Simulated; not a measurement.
# Ni on the Li site in LiF: how the atoms around it move

Ni on the Li site in LiF, a crystal with space group Fm3̄m: charge state +2, in a supercell of 54 atoms whose total spin moment was set to 1 μB. The atoms were relaxed with PBEsol.

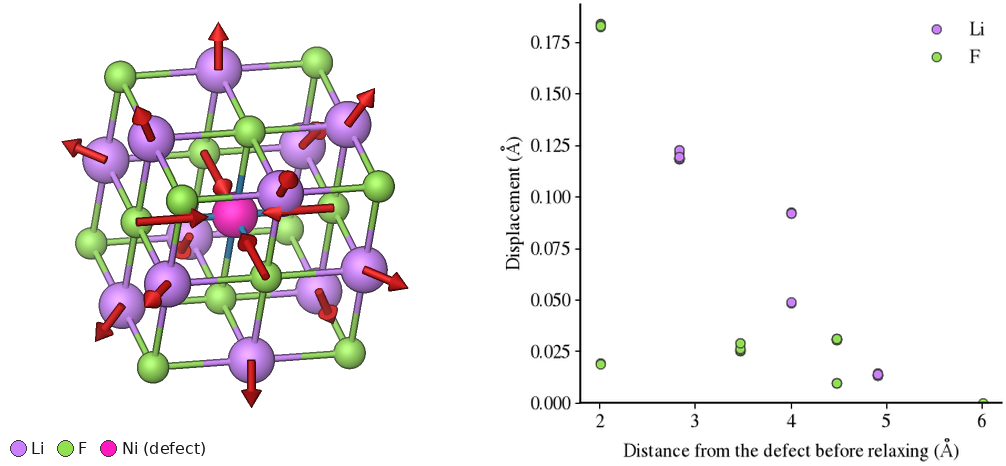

Left: the surroundings of the defect before relaxing, with arrows 8 times as long as the displacements. Right: how far each other atom moves.

The nearest neighbours of the Ni atom are six F. Their distance from it shrinks from 2.00 to 1.87 Å on average. They don't all do so alike: afterwards they lie between 1.82 and 1.98 Å away. The largest displacement of another atom is 0.18 Å; beyond 4.2 Å, half the shortest distance between a defect and its periodic image, no atom moves by more than 0.04 Å.

Run time: 4 min on 4 threads of Arm Neoverse V1, shared host (relaxation of atoms, PBEsol, spin-polarised, Li26NiF27, 54 atoms, charge +2, k-mesh 1×1×1, cutoff 420 eV).
